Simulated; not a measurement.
**Deformation potentials of Germanium (Fd-3m, 2 atoms a cell) by GW**

Aim: how the gap of Germanium (Fd-3m, 2 atoms a cell) follows strain, by a semilocal functional, a hybrid and G0W0.

Main program and level: unnamed code; a semilocal functional, HSE06 and G0W0, plane waves, PAW.

**1. The starting structure**

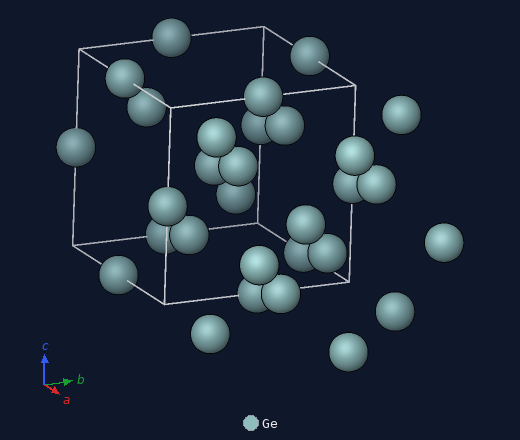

Start, viewed slightly off an axis; germanium teal. 2×1×1 cells are drawn. This picture shows the conventional cell, with its axes. Some periodic images of atoms are drawn too.

The start is a cell from the Crystallography Open Database.

**2. Unstrained: relaxing the ions**

Gaps follow bond lengths, so the structure is brought to rest first.

This step: DFT, r2SCAN, plane waves, PAW; PAW set soft_1.

input.yaml

```yaml
crystal:
  lattice:
    - [0.0, 2.82891, 2.82891]
    - [2.82891, 0.0, 2.82891]
    - [2.82891, 2.82891, 0.0]
  atoms:
    - { symbol: Ge, position: [0.0, 0.0, 0.0] }
    - { symbol: Ge, position: [0.25, 0.25, 0.25] }
kpoints:
  mp_grid: { grid: [6, 6, 6] }
hamiltonian:
  xc: r2scan
  pseudopotentials: { kind: paw, paw: { folder: soft_1 } }
scf:
  occupations: { method: fermi_dirac, width: 0.02 }
relax:
  f_tol: 0.01
```

Command:

```sh
dft run input.yaml --threads 3 --pin off --max-ram 92160MiB --backend cuda --events-out ev --progress --plain --runs-dir out --devices 1 --max-vram 13GiB
```

Numbers of over 12 decimals in the logs are rounded to 6 here.

The program printed:

```text
GPUs: using 1 of 1 available (devices: 1).
Engine: dft, x86_64-unknown-linux-gnu
Pseudopotentials: kind: paw
Pseudopotential: Ge, paw, valence charge 14, recommended cutoff 500 eV (meta_gga), soft_1/Ge.paw
Functional definition: r2SCAN
  parameter k0 = 0.174
  parameter k1 = 0.065
  parameter a1 = 4.9479
  exchange = r2scan_x(k0 = k0, k1 = k1, a1 = a1)
  correlation = r2scan_c
device memory: the entry about to start is reckoned to put 0.8 GiB on a device that reports 59.9 GiB free (of which the cap on the GPU budget leaves the run 13.0 GiB)
GPU FFT provider: cuFFT
GPU libraries: cuBLAS 13.8.2, cuFFT 12.4.0, cuSOLVER 12.3.4
Crystal: 2 atoms, lattice volume = 45.278 Å³
Basis set: ecut = 500 eV, 1139 PW (Γ), exchange–correlation on 120×120×120 points (64 copies of the dense FFT grid, shifted against one another)
Bands: 18, of which v1, the nominal top of the filled ones, is band 14 counted from 1 (13 counted from 0)
Symmetry: 48 space group operations
Space group: Fd-3m (ITA 227), of the structure as read, at distance tolerance 3.6e-5 Å
k-points: 16 of 216
Non-local potential: Ge, projectors of the file, l = 0: 2, l = 1: 2, l = 2: 3, l = 3: 1
PAW form: soft (Blöchl's): semilocal exchange-correlation on the pseudo side does not see the compensation charge
PAW frozen core: Ge, regenerated for the run's functional (the file was generated under x = pbe(κ = 0.804, μ = 0.219515), c = pbe(β = 0.066725))
PAW one-centre angular grid: Ge, 590 points (default); XC on 160 Gauss nodes
Initial density: superposition of atomic densities (chi_scale 0.1, normalization cell)
Initial wavefunctions: pseudopotential atomic-orbital guess
GPU buffer pool allocated for 27000 grid points (all kernels)
GPU transforms: local potential and band sums: pruned to the plane-wave sphere, on 30×30×30
Functional: x = r2scan, c = r2scan; τ floored in thin density (d = 2e-4 eV/Å³)
iter 1 solved again at ethr=1.77e-3 eV; its pass at ethr=3.10e-3 eV (dr2=4.95e-1 eV) is discarded
SCF iter   1: F=—  HF=-8605.718144 eV  |F-HF|=—  |Δ(HF+E_count)|=         —  Δρ=3.84e-2  dr2=5.00e-1  dr2_τ=4.81e-3  ethr=1.77e-3  ⟨swp⟩=1.0  Hψ=1744  notcnv=0
preconditioner: auto → none  [insulator: Δε(μ)=0.166 eV  Ē_g=24.342 eV  σ=0.020 eV  W_gap=0.96  n_scr=14 (ndim 8)  ℏωp=29.2 eV  f_vac=0.000  D(μ)=0.02/eV (n_scr^D=0)  ε∞_Penn≈2.4]
SCF iter   2: F=—  HF=-8605.760903 eV  |F-HF|=—  |Δ(HF+E_count)|=   4.28e-2  Δρ=1.95e-2  dr2=1.07e-1  dr2_τ=7.04e-4  ethr=1.77e-3  ⟨swp⟩=2.0  Hψ=351  notcnv=0
SCF iter   3: F=—  HF=-8605.792941 eV  |F-HF|=—  |Δ(HF+E_count)|=   3.20e-2  Δρ=3.00e-3  dr2=1.62e-3  dr2_τ=3.41e-5  ethr=3.81e-4  ⟨swp⟩=3.1  Hψ=576  notcnv=0
SCF iter   4: F=—  HF=-8605.791282 eV  |F-HF|=—  |Δ(HF+E_count)|=   1.66e-3  Δρ=6.48e-4  dr2=7.51e-5  dr2_τ=1.02e-6  ethr=5.79e-6  ⟨swp⟩=2.1  Hψ=578  notcnv=0
SCF iter   5: F=—  HF=-8605.791340 eV  |F-HF|=—  |Δ(HF+E_count)|=   5.84e-5  Δρ=1.28e-4  dr2=2.87e-6  dr2_τ=4.41e-8  ethr=2.68e-7  ⟨swp⟩=2.0  Hψ=512  notcnv=0
SCF iter   6: F=-8605.791342 eV  HF=-8605.791342 eV  |F-HF|=3.59e-9  |Δ(HF+E_count)|=   1.12e-6  Δρ=4.03e-6  dr2=2.07e-9  dr2_τ=9.80e-11  ethr=3.57e-10  ⟨swp⟩=3.0  Hψ=1161  notcnv=0
SCF 1 converged in 6 iterations: F = -8605.791342 eV  dr2 = 2.07e-9
[...]
relax step   1: F+E_penalty+E_count = -8605.79134154 eV  Δ(F+E_penalty+E_count) = +0.000e0 eV  max|allowed force component| = 2.313e-18 eV/Å  Δτ_max = 0.0000 Å  (6 SCF iters, accepted)
device memory: the entry about to start is reckoned to put 0.8 GiB on a device that reports 58.4 GiB free (of which the cap on the GPU budget leaves the run 13.0 GiB)
GPU FFT provider: cuFFT
GPU libraries: cuBLAS 13.8.2, cuFFT 12.4.0, cuSOLVER 12.3.4
[...]
GPU buffer pool allocated for 27000 grid points (all kernels)
GPU transforms: local potential and band sums: pruned to the plane-wave sphere, on 30×30×30
[...]
SCF 2 converged in 2 iterations: F = -8605.791342 eV  dr2 = 4.89e-10
[...]
SCF converged after 2 iterations
Free energy (F): -8605.791342 eV
Harris-Foulkes:  -8605.791342 eV  (|F-HF|=1.30e-9)
Internal energy: -8605.791341 eV  (E = F + TS)
E sigma→0 (E₀):  -8605.791341 eV
Entropy (-TS):   -0.000000 eV (-0.000 meV/atom)
Fermi energy:    8.576637 eV
--- Per-component energies (eV) ---
  E_band       = -318.670722
  E_kinetic    = 185.144792
  E_local      = -4502.985226  (includes V_loc(G=0)·N_el)
  E_nonlocal   = 437.077344
  E_hartree    = 2149.160756
  E_xc         = -131.780257
  E_vxc        = -136.699882  (∫ρ·V_xc dr)
  E_paw        = -4053.102512  (= ΣΔE_a)
  E_vpaw       = -606.674105  (= ΣTr[D̂ρ^β])
  E_aug_tail   = -0.000008  (compensation charges beyond the density's cutoff)
  E_vtau       = 7.144814  (kinetic-family band-sum trace: ∫τ·v_τ [+ j·A + Jᵃ·Aᵃ] dr)
  E_ewald      = -2687.134708
  E_core_change = -2.171521  (= ΣΔE_core)
  E_smearing   = -0.000000  (= −TS)
  E_closure    = -0.000000  (closes the sum)
  Σ components = -8605.791342   (vs F -8605.791342, Δ=0.00e0)
--- Forces (eV/Å), atoms counted from 1 ---
  atom   1  Ge     0.00000000     0.00000000     0.00000000
  atom   2  Ge     0.00000000     0.00000000     0.00000000
  max |Σ_I F_I| component: 1.30e-16 eV/Å
--- Relaxed structure (1 steps of the walk, 1 accepted, 0 SCFs on fresh bases) ---
  F+E_penalty+E_count = -8605.79134154 eV   max|allowed force component| = 2.313e-18 eV/Å
  atoms:
    - { symbol: Ge, position: [0.0, 0.0, 0.0] }
    - { symbol: Ge, position: [0.25, 0.25, 0.25] }
```

The job ended after 10 s (1 × NVIDIA H100 80GB HBM3 (shared by 6 runs) with 3 threads of AMD EPYC 7R13 (Zen 3), shared host; peak memory 0.93 GiB; 3.2 s of CPU time).

The forces vanish from the start, and no atom moves.

**3. Unstrained: r2SCAN**

The meta-GGA depends on the orbitals through the kinetic-energy density, which usually opens the gap somewhat.

input.yaml, the sections that differ from step 2:

```yaml
kpoints:
  mp_grid: { grid: [8, 8, 8] }
  band_path:
    path:
      - [0.0, 0.0, 0.0]
      - [0.5, 0.0, 0.5]
      - [0.625, 0.25, 0.625]
      - [0.375, 0.375, 0.75]
      - [0.5, 0.5, 0.5]
      - [0.5, 0.25, 0.75]
    npoints: 1
scf:
  occupations: { method: fermi_dirac, width: 0.02 }
  n_extra_bands: 4
output:
  eigenvalues: true
  forces: true
  stress: true
# crystal, hamiltonian: as in step 2
# relax: removed
```

The program printed:

```text
[...]
GPUs: using 1 of 1 available (devices: 1).
[...]
GPU FFT provider: cuFFT
GPU libraries: cuBLAS 13.8.2, cuFFT 12.4.0, cuSOLVER 12.3.4
Crystal: 2 atoms, lattice volume = 45.278 Å³
Basis set: ecut = 500 eV, 1139 PW (Γ), exchange–correlation on 120×120×120 points (64 copies of the dense FFT grid, shifted against one another)
Bands: 18, of which v1, the nominal top of the filled ones, is band 14 counted from 1 (13 counted from 0)
Symmetry: 48 space group operations
[...]
k-points: 29 of 512
[...]
GPU buffer pool allocated for 27000 grid points (all kernels)
[...]
SCF iter   6: F=-8605.821607 eV  HF=-8605.821607 eV  |F-HF|=3.42e-9  |Δ(HF+E_count)|=   1.09e-6  Δρ=4.00e-6  dr2=2.21e-9  dr2_τ=9.83e-11  ethr=3.57e-10  ⟨swp⟩=4.0  Hψ=2597  notcnv=0
SCF 1 converged in 6 iterations: F = -8605.821607 eV  dr2 = 2.21e-9
[...]
NSCF: frozen V_eff on 6 k-points
SCF converged after 6 iterations
Free energy (F): -8605.821607 eV
[...]
Internal energy: -8605.821607 eV  (E = F + TS)
E sigma→0 (E₀):  -8605.821607 eV
Entropy (-TS):   -0.000000 eV (-0.000 meV/atom)
Fermi energy:    8.571072 eV
[...]
--- Stress (GPa, compression-positive) ---
        0.542344      -0.000000       0.000000
        0.000000       0.542344      -0.000000
        0.000000       0.000000       0.542344
  P = ⅓ Tr σ = 0.5423 GPa (5.423 kbar)
--- Band table (eV; the first three rows and the last of 29) ---
  k-point 0: bands = [... 10 lower, -4.9483, 8.3470, 8.3470, 8.3470, 8.7893, 11.0744, 11.0744, 11.0744]
  k-point 1: bands = [... 10 lower, -4.7486, 6.0149, 7.9956, 7.9956, 9.6801, 11.5460, 11.5460, 12.1434]
  k-point 2: bands = [... 10 lower, -4.1691, 3.5193, 7.4185, 7.4185, 9.3059, 12.2179, 12.2179, 14.4580]
  k-point 28: bands = [... 10 lower, -0.7589, -0.7589, 4.2952, 4.2952, 13.0505, 13.0505, 13.4125, 13.4125]
```

Wall time 5 s (1 × NVIDIA H100 80GB HBM3 (shared by 6 runs) with 3 threads); peak memory 0.93 GiB; 3.4 s of CPU time.

In the SCF lines HF is the Harris–Foulkes energy and dr2 the Hartree energy of the density residual, in eV; the loop may stop once dr2 is under the threshold and the program's other checks hold. Hψ counts applications of the Hamiltonian.

Numbers from this step:

- pressure: 0.5423 GPa
- gap: 0.4423 eV
- valence top at: Γ
- conduction bottom at: Γ
- least direct gap: 0.4423 eV

The gap is direct, at Γ.

**4. Unstrained: G0W0**

Now the one-shot GW correction: screening in the RPA, then the self-energy of the levels asked for. This step takes PAW set soft_1 files.

This step: G0W0 on r2SCAN, plane waves, PAW; PAW set soft_1.

input.yaml, the sections that differ from step 3:

```yaml
kpoints:
  mp_grid: { grid: [6, 6, 6] }
scf:
  occupations: { method: fixed }
gw:
  n_empty_bands: 170
  ecut_chi: 140
  qp_bands: [v2, c2]
  qp_kpoints: band_edges
  screening: { model: contour_deformation }
# crystal, hamiltonian: as in step 3
# output: removed
```

The program printed:

```text
GPUs: using 1 of 1 available (devices: 1).
[...]
GPU FFT provider: cuFFT
GPU libraries: cuBLAS 13.8.2, cuFFT 12.4.0, cuSOLVER 12.3.4
Crystal: 2 atoms, lattice volume = 45.278 Å³
Basis set: ecut = 500 eV, 1139 PW (Γ), exchange–correlation on 120×120×120 points (64 copies of the dense FFT grid, shifted against one another)
Bands: 18, of which v1, the nominal top of the filled ones, is band 14 counted from 1 (13 counted from 0)
Symmetry: 48 space group operations
[...]
k-points: 16 of 216
[...]
GPU buffer pool allocated for 27000 grid points (all kernels)
[...]
SCF iter   6: F=-8605.791342 eV  HF=-8605.791342 eV  |F-HF|=3.93e-9  |Δ(HF+E_count)|=   9.81e-7  Δρ=3.93e-6  dr2=1.48e-9  dr2_τ=8.94e-11  ethr=3.57e-10  ⟨swp⟩=3.9  Hψ=1248  notcnv=0
SCF 1 converged in 6 iterations: F = -8605.791342 eV  dr2 = 1.48e-9
[...]
NSCF: frozen V_eff on 16 k-points, pencils in batches of 32, up to order 72
[...]
G₀W₀ screening: q 1/16
[... further progress lines ...]
[...]
SCF converged after 6 iterations
Free energy (F): -8605.791342 eV
[...]
Internal energy: -8605.791342 eV  (E = F + TS)
E sigma→0 (E₀):  -8605.791342 eV
Fermi energy:    8.352473 eV
[...]
--- Band table (eV; the first three rows and the last of 16) ---
  k-point 0: bands = [... 10 lower, -4.9424, 8.3525, 8.3525, 8.3525, 8.7961, 11.0783, 11.0783, 11.0783]
  k-point 1: bands = [... 10 lower, -4.5893, 5.1604, 7.8042, 7.8042, 9.6005, 11.8074, 11.8074, 12.8856]
  k-point 2: bands = [... 10 lower, -3.6103, 2.0807, 7.1228, 7.1228, 9.0465, 12.3813, 12.3813, 15.9128]
  k-point 15: bands = [... 10 lower, -0.7794, -0.7794, 4.4752, 4.4752, 11.3405, 11.3405, 15.3812, 15.3812]
--- G₀W₀: contour deformation, 8 samples at zero and on the imaginary axis and 2 off it, 216 q-points, 170 empty bands' worth ---
  eigenvalues of the whole cell's RPA ε∞ on this k-mesh (on a slab, of 1 + 4πα/V) = 90.4603, 90.4603, 90.4603; static W/v taken at q = 0 is 0.011055
  bands read: the sum over 184 bands ends inside a degenerate multiplet in 2 slots, whose members it reads at an even weight; the widest, k=0: bands 183 to 185 (counted from 1) at 2/3 each
  gw.qp_kpoints: band_edges: 9 of 16 stored k-points solved, in 1 pass; an edge of the gap read off the rows below is read off those points alone
    valence top: of the k-points left out ik 8 came nearest to being solved in a further pass, in band 14 (counted from 1, as in the quasiparticle table): it holds the edge there only if its correction is more favourable than any solved in that band by at least 0.725 eV; those differ by 0.015 eV
    conduction bottom: of the k-points left out ik 10 came nearest to being solved in a further pass, in band 15 (counted from 1, as in the quasiparticle table): it holds the edge there only if its correction is more favourable than any solved in that band by at least 0.666 eV; those differ by 0.310 eV
    ik  band        ε_KS         Σx   Σc(E_QP)       V_xc       Z   E_QP_lin       E_QP  E_QP is
     0    13      8.3525   -15.5382     0.6108   -14.6486  0.7667     8.0698     8.0737  root
     0    14      8.3525   -15.5382     0.6108   -14.6486  0.7667     8.0698     8.0737  root
     0    15      8.7961   -12.8800    -3.8680   -16.9385  0.7681     8.9880     8.9865  root
     0    16     11.0783    -8.4082    -4.1013   -12.5751  0.7563    11.1440    11.1438  root
     1    13      7.8042   -15.2419     0.7293   -14.2436  0.7632     7.5317     7.5353  root
     1    14      7.8042   -15.2419     0.7293   -14.2436  0.7632     7.5317     7.5353  root
     1    15      9.6005   -10.3407    -3.8366   -14.2617  0.7666     9.6851     9.6849  root
     1    16     11.8074    -8.5380    -4.2956   -12.8764  0.7501    11.8503    11.8502  root
[...]
15    13      4.4752   -14.6161     2.0290   -12.3035  0.7232     4.1870     4.1915  root
    15    14      4.4752   -14.6161     2.0290   -12.3035  0.7232     4.1870     4.1915  root
    15    15     11.3405    -7.6957    -4.2594   -11.8713  0.7572    11.2570    11.2567  root
    15    16     11.3405    -7.6957    -4.2594   -11.8713  0.7572    11.2570    11.2567  root
```

The job ended after 23 s (1 × NVIDIA H100 80GB HBM3 (shared by 6 runs) with 3 threads; peak memory 1.2 GiB).

This step gave:

```yaml
bands_summed: 184
rpa_eps_infinity_on_this_mesh_eigenvalues: 90.46, 90.46, 90.46
plane_waves_in_the_screening_matrix: 169
q_points_in_the_mesh: 216
g0w0_gap_on_the_mesh: 0.7768 eV
k_of_the_valence_top: 0, 0, 0
k_of_the_conduction_bottom: 0, 0, -0.5
starting_gap_on_the_mesh: 0.4437 eV
z_at_the_valence_top: 0.7667
z_at_the_conduction_bottom: 0.7713
least_direct_g0w0_gap_on_the_computed_points: 0.9129 eV
```

The gap on the mesh goes from 0.44 eV to 0.78 eV, a correction of +0.33 eV, though a band edge has moved to another state.

**5. Unstrained: HSE06**

The screened hybrid is the usual rung above semilocal functionals: a quarter of exact exchange, cut off beyond a few ångström.

This step: DFT, HSE06, plane waves, PAW; PAW set soft_1.

input.yaml

```yaml
crystal:
  lattice:
    - [0.0, 2.82891, 2.82891]
    - [2.82891, 0.0, 2.82891]
    - [2.82891, 2.82891, 0.0]
  atoms:
    - { symbol: Ge, position: [0.0, 0.0, 0.0] }
    - { symbol: Ge, position: [0.25, 0.25, 0.25] }
kpoints:
  mp_grid: { grid: [4, 4, 4] }
  band_path:
    path:
      - [0.0, 0.0, 0.0]
      - [0.5, 0.0, 0.5]
      - [0.625, 0.25, 0.625]
      - [0.375, 0.375, 0.75]
      - [0.5, 0.5, 0.5]
      - [0.5, 0.25, 0.75]
    npoints: 1
hamiltonian:
  xc: hse06
  pseudopotentials: { kind: paw, paw: { folder: soft_1 } }
scf:
  occupations: { method: fixed }
  n_extra_bands: 4
output:
  eigenvalues: true
```

The program printed:

```text
[...]
GPUs: using 1 of 1 available (devices: 1).
[...]
davidson cushion auto → on  (no smearing: the cushion is to keep the highest requested band from converging to the state above it; pin scf.eigensolver.cushion to override)
[...]
GPU FFT provider: cuFFT
GPU libraries: cuBLAS 13.8.2, cuFFT 12.4.0, cuSOLVER 12.3.4
Crystal: 2 atoms, lattice volume = 45.278 Å³
Basis set: ecut = 420 eV, 893 PW (Γ)
Bands: 18, of which v1, the nominal top of the filled ones, is band 14 counted from 1 (13 counted from 0)
Symmetry: 48 space group operations
[...]
k-points: 8 of 64
[...]
GPU buffer pool allocated for 19683 grid points (all kernels)
[...]
SCF iter   1: F=—  HF=-8589.698517 eV  |F-HF|=—  |Δ(HF+E_count)|=         —  Δρ=3.69e-2  dr2=5.05e-1  ethr=1.00e-1  ⟨swp⟩=4.8  Hψ=419  notcnv=0
[...]
SCF 3 converged in 2 iterations: F = -8591.504512 eV  dr2 = 9.95e-8
hybrid outer 2: dexx = +5.455e-7 eV, tail = 2.28e-7 eV, Δε = 3.56e-3 eV (about 3.64e-4 eV left of the loop's levels)
[...]
hybrid SCF converged: 2 outer / 8 inner (+7 warm-up), last move |dexx| = 5.45e-7 eV, tail = 2.28e-7 eV
Stability not checked: this state was not tested for a lower state beside it, because the functional holds exact exchange (a hybrid, or Hartree-Fock), whose exchange loop this test does not read (fock_operator; see scf.lower_state_search)
Free energy (F): -8591.504512 eV
Frozen-core exchange: fock
[...]
Internal energy: -8591.504512 eV  (E = F + TS)
E sigma→0 (E₀):  -8591.504512 eV
Fermi energy:    8.224881 eV
[...]
--- Band table (eV; the first three rows and the last of 8) ---
  k-point 0: bands = [... 10 lower, -5.7835, 8.2249, 8.2249, 8.2249, 9.1766, 11.4665, 11.4665, 11.4665]
  k-point 1: bands = [... 10 lower, -4.9604, 3.2257, 7.2893, 7.2893, 9.6260, 12.6090, 12.6090, 14.8271]
  k-point 2: bands = [... 10 lower, -3.4547, -0.0364, 6.7070, 6.7070, 9.0998, 12.6996, 12.6996, 16.1826]
  k-point 7: bands = [... 10 lower, -1.3350, -1.3350, 4.0152, 4.0152, 13.4645, 13.4645, 13.6597, 13.6597]
```

Wall time 16 s (1 × NVIDIA H100 80GB HBM3 (shared by 6 runs) with 3 threads); peak memory 1.1 GiB; 11 s of CPU time.

This step gave:

```yaml
gap: 0.8749 eV
valence_top_at: Γ
conduction_bottom_at: L
least_direct_gap: 0.9517 eV
exact_exchange_fraction: 0.25
```

The gap stands +0.43 eV against r2SCAN, and the conduction bottom moves to (0.500, 0.500, 0.500).

**6. Hydrostatic +1.5 %: relaxing the ions**

This step: DFT, r2SCAN, plane waves, PAW; PAW set soft_1.

The cell differs from the one that the last finished run ended in (a 4.001 → 4.061 Å, b 4.001 → 4.061 Å, c 4.001 → 4.061 Å).

input.yaml

```yaml
crystal:
  lattice:
    - [0.0, 2.87134365, 2.87134365]
    - [2.87134365, 0.0, 2.87134365]
    - [2.87134365, 2.87134365, 0.0]
  atoms:
    - { symbol: Ge, position: [0.0, 0.0, 0.0] }
    - { symbol: Ge, position: [0.25, 0.25, 0.25] }
kpoints:
  mp_grid: { grid: [6, 6, 6] }
hamiltonian:
  xc: r2scan
  pseudopotentials: { kind: paw, paw: { folder: soft_1 } }
scf:
  occupations: { method: fermi_dirac, width: 0.02 }
relax:
  f_tol: 0.01
```

The program printed:

```text
GPUs: using 1 of 1 available (devices: 1).
[...]
GPU FFT provider: cuFFT
GPU libraries: cuBLAS 13.8.2, cuFFT 12.4.0, cuSOLVER 12.3.4
Crystal: 2 atoms, lattice volume = 47.346 Å³
Basis set: ecut = 500 eV, 1243 PW (Γ), exchange–correlation on 120×120×120 points (64 copies of the dense FFT grid, shifted against one another)
Bands: 18, of which v1, the nominal top of the filled ones, is band 14 counted from 1 (13 counted from 0)
[...]
SCF converged after 2 iterations
Free energy (F): -8605.777562 eV
[...]
Internal energy: -8605.777153 eV  (E = F + TS)
E sigma→0 (E₀):  -8605.777358 eV
Entropy (-TS):   -0.000409 eV (-0.205 meV/atom)
Fermi energy:    7.797873 eV
[...]
--- Relaxed structure (1 steps of the walk, 1 accepted, 0 SCFs on fresh bases) ---
  F+E_penalty+E_count = -8605.77756241 eV   max|allowed force component| = 1.388e-17 eV/Å
  atoms:
    - { symbol: Ge, position: [0.0, 0.0, 0.0] }
    - { symbol: Ge, position: [0.25, 0.25, 0.25] }
```

Wall time 10 s (1 × NVIDIA H100 80GB HBM3 (shared by 6 runs) with 3 threads); peak memory 0.92 GiB; 3.5 s of CPU time.

The forces vanish from the start, and no atom moves.

(Continued in part 2 of 3.)

[Paths, hosts, dates, memory and timing lines, banners, echoed tables and standing remarks are left out of the program output.]

[Logs are printed without paths, hosts, clocks, repeated set-up lines and the standing remarks that a program may print on its own settings, such as how far it seeks lower states.]

[Runs of the session that timed out or met a known fault of the program may be left out.]

[Cells called generated may have been cut or substituted from an entry of the Crystallography Open Database or the Materials Project.]

[Hosts, paths, dates, database ids (printed as entryN), source tags and the programs' standing remarks are cut or masked in the printed files.]
